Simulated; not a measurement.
**CeO₂: density, localisation and related maps**

Input

```
crystal:
  lattice:
    - [0.0, 2.70365, 2.70365]
    - [2.70365, 0.0, 2.70365]
    - [2.70365, 2.70365, 0.0]
  atoms:
    - { symbol: Ce, position: [0.0, 0.0, 0.0], spin: 1.0 }
    - { symbol: O, position: [0.75, 0.75, 0.75] }
    - { symbol: O, position: [0.25, 0.25, 0.25] }
hamiltonian:
  xc: pbe
  pseudopotentials: { kind: paw }
magnetization:
  spin_polarized: true
kpoints:
  mp_grid: { grid: [9, 9, 9] }
scf:
  occupations: { method: gaussian, width: 0.015 }
output:
  forces: true
  stress: true
  eigenvalues: true
  write_density: true
  write_potential: true
  elf: true
  volumetric_format: npy
```

Run with:

```sh
dft run input.yaml --threads 2 --pin off --max-ram 5632MiB --backend cpu --events-out ev --progress --plain --runs-dir out
```

Below, planes, directions and counts refer to the conventional cell (a = 5.41 Å, b = 5.41 Å, c = 5.41 Å, α = 90.00°, β = 90.00°, γ = 90.00°).

Space group Fm-3m; computed pressure about 6 GPa in this cell; the SCF solution may not be the lowest one; no Hubbard U on the f states and no spin–orbit coupling; the program warned that a starting moment wasn't kept; spin-polarised, but the moments vanished.

Level of theory: Kohn-Sham DFT of a periodic cell, PBE, built-in PAW.

The density is the valence pseudo-density of a PAW calculation; it isn't the true density close to the nuclei.

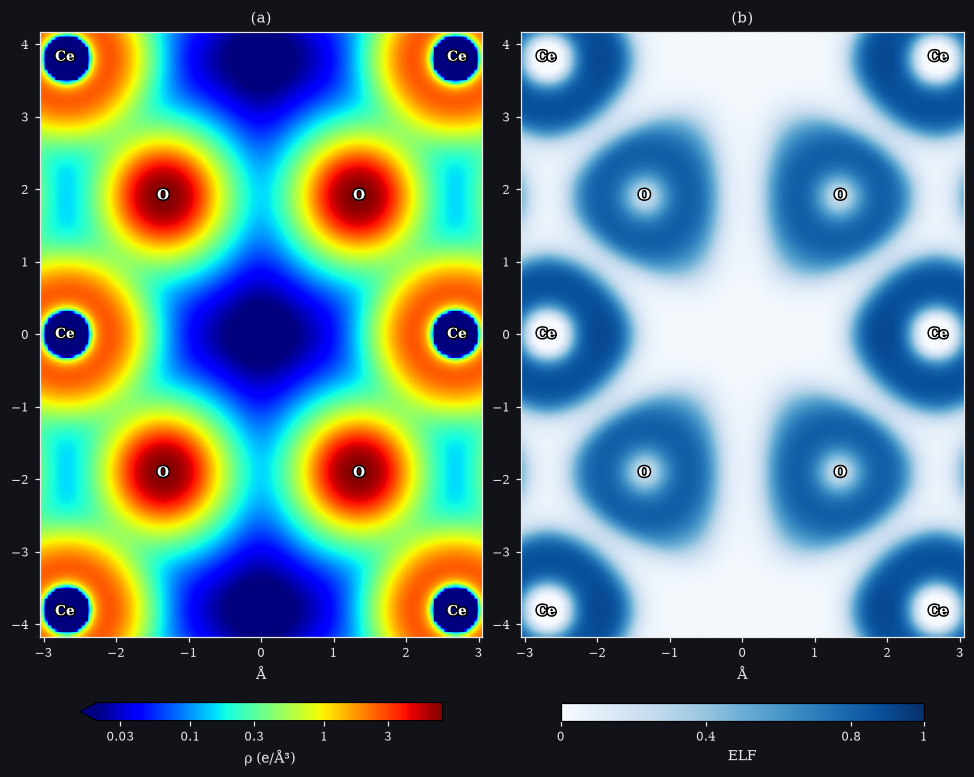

Figure 1. (a) valence electron density; (b) electron localisation function on the (110) plane of the conventional cell.

### What does the map show?

The plane passes through Ce and O nuclei.
Ce–O (2.34 Å): the density is about 0.54 e/Å³ at the midpoint, with its minimum of 0.49 e/Å³ about 1.3 Å from Ce; the ELF peaks at about 0.80 in the valence shell of O, 0.6 Å from its nucleus, and drops to about 0.20 between the two atoms: no shared electron pair shows on this line.
Between the atoms the lowest density in this plane is 0.02 e/Å³.
The features right at Ce lie inside the PAW spheres, where the map follows smoothed inner orbitals and isn't to be read closely.

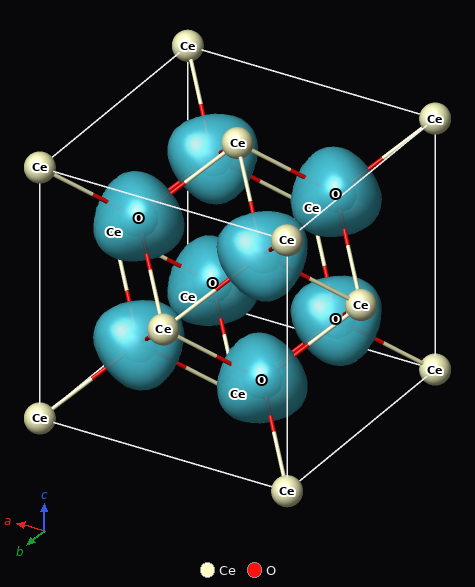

Figure 2. Isosurface of the electron localisation function at 0.7 (cyan), seen at an oblique angle. Core shells and regions of very low density are left out. Sticks mark near contacts.

### Describe the localisation domains.

The ELF exceeds this value in eight regions wrapped around O (the valence shell of each), counted in one cell of 12 atoms. Any copies at cell faces, edges or corners count once.

Cost: the PBE single point behind this (3 atoms in its input) took 3.6 s of wall time on 2 threads of Intel Xeon Platinum 8488C (Sapphire Rapids), with a peak memory of 0.41 GiB. The host was shared with other jobs. The program was a development build.
